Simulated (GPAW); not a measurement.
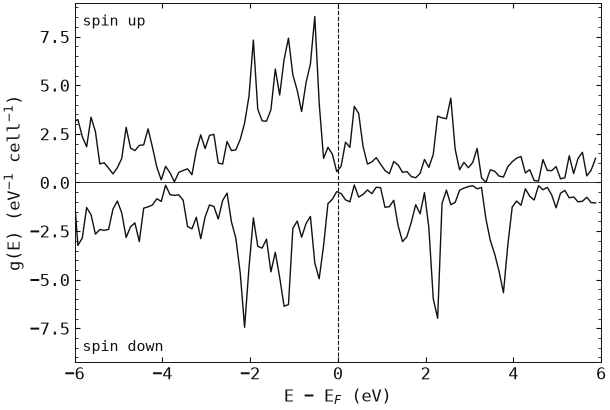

Density of states. Energies are counted from the Fermi level. Spin-down states are drawn negative.

Input of the run:

```python
import numpy as np
from ase import Atoms
from ase.dft.bandgap import bandgap
from ase.io import write
from gpaw import GPAW, PW

atoms = Atoms(['Pd', 'O', 'Cr', 'O', 'Pd'],
              cell=[[2.9441125802, 0, 0.0],
                    [-1.4720562901, 2.549676286, 0.0],
                    [0.0, 0.0, 21.0193976397]],
              scaled_positions=[[0.6666666667, 0.3333333333, 0.3568132698],
                                [0.6666666667, 0.3333333333, 0.452455628],
                                [0, 0, 0.5],
                                [0.3333333334, 0.6666666667, 0.547544372],
                                [0.3333333334, 0.6666666667, 0.6431867302]],
              pbc=True)
atoms.set_initial_magnetic_moments([0.0, 0.0, 3.0, 0.0, 0.0])
atoms.pbc = (True, True, False)

calc = GPAW(mode=PW(600),
            xc={'name': 'vdW-DF-cx', 'backend': 'libvdwxc'},
            kpts={'size': (10, 10, 1), 'gamma': True},
            occupations={'name': 'fermi-dirac', 'width': 0.05},
            setups={'Cr': '14', 'Pd': '10'},
            nbands=-20,
            convergence={'density': 1e-05, 'energy': 1e-05},
            maxiter=150,
            poissonsolver={'dipolelayer': 'xy'},
            txt='gpaw.txt')
atoms.calc = calc
energy = atoms.get_potential_energy()
forces = atoms.get_forces()
calc.write('gs.gpw')
write('result.traj', atoms)
print(f'Energy: {energy:.6f} eV')
print('Forces (eV/A):')
print(forces.round(4))
print('Moments:', calc.get_magnetic_moments().round(3))
print('Fermi level:', round(calc.get_fermi_level(), 4), 'eV')
print(f'Gap: {bandgap(calc)[0]:.4f} eV, direct: {bandgap(calc, direct=True)[0]:.4f} eV')

dense = calc.fixed_density(kpts={'size': (15, 15, 1), 'gamma': True}, update_fermi_level=True,
                           nbands=-41, convergence={'bands': 'CBM+6.0', 'eigenstates': 1e-6}, txt='dos.txt')
ef = dense.get_fermi_level()
dos = dense.dos(shift_fermi_level=False)
energies = np.linspace(ef - 14, ef + 6, 401)
spins = [0, 1]
columns = [energies] + [dos.raw_dos(energies, spin=s, width=0.05) for s in spins]
for symbol, l in [('Cr', 0), ('Cr', 1), ('Cr', 2), ('O', 0), ('O', 1), ('Pd', 0), ('Pd', 1), ('Pd', 2)]:
    for s in spins:
        columns.append(sum(dos.raw_pdos(energies, a=a.index, l=l, spin=s, width=0.05)
                           for a in atoms if a.symbol == symbol))
np.savetxt('dos.dat', np.array(columns).T, fmt='%.4f')
print('Fermi level on the dense mesh:', round(ef, 4), 'eV')
```

System: a slab of CrPd₂O₂, 5 atoms in the cell, the (0 0 1) slab of CrPdO2, cut from the database cell, not relaxed.

GPAW 26.7.0; vdW-DF-cx, GPAW PAW data sets (gpaw-data 1.2.1), other valence, collinear spin, no spin-orbit coupling, 10×10×1 k mesh in the self-consistent step, 600 eV cutoff, Fermi-Dirac smearing of 0.05 eV.

Question: What is the density of states at the Fermi level?

Answer: It is a metal. The density of states is about 1.4 per eV and cell at the Fermi level (mean within 0.1 eV) and changes fast nearby: within 0.3 eV it runs from 1 to 4.1 per eV and cell.

Question: Is the cell magnetic? Give the net moment.

Answer: The two spin channels differ: the cell has a net moment of 1.4 μB, with spin up in the majority. Local moments are larger (3.5 μB in all) and partly cancel.

The density of states was taken on a 15×15×1 mesh with a broadening of 0.05 eV. The run ends ferrimagnetic, with 1.42 μB a cell. The PAW data sets were made with another functional. Semilocal functionals often make such compounds metallic where correlation or magnetic order opens a gap, which also shifts bond lengths. The magnetic state is the one that this start led to; another may lie lower.

Time and hardware: a run of the GPAW calculation behind this (5 atoms in its input) needed 7.2 min (wall time) on one thread of Intel Xeon Platinum 8488C (Sapphire Rapids). The host was shared with other jobs, which can slow a run.
